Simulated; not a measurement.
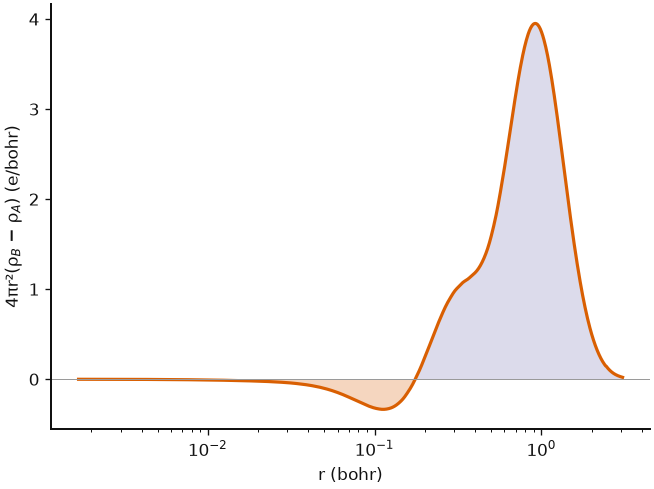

Two charge states of zinc were computed: Zn³⁺ in [Ne] 3s1 3p6 3d10 (high spin); Zn⁷⁺ in [Ne] 3s1 3p6 3d6 (high spin). The calculation used the in-house radial solver at this level: scalar-relativistic Kohn-Sham, LDA (Slater exchange, Perdew-Wang correlation), spin-polarised, spherical densities, finite nucleus.

The plot shows the radial density of run B less that of run A; on the logarithmic r axis, areas aren't charges.

> Assign A and B and describe the change of the density.

A is Zn⁷⁺ in [Ne] 3s1 3p6 3d6 (high spin); B is Zn³⁺ in [Ne] 3s1 3p6 3d10 (high spin). B holds 4.0 electrons more than A where the difference is positive (most at r = 0.92 bohr) and hardly less anywhere, a net change of +4. The energy of B less that of A is −394.1 eV.

Run times: of two timed runs behind this, the shorter needed 0.15 s of wall time and the longer 0.18 s, on one thread (processor not recorded).
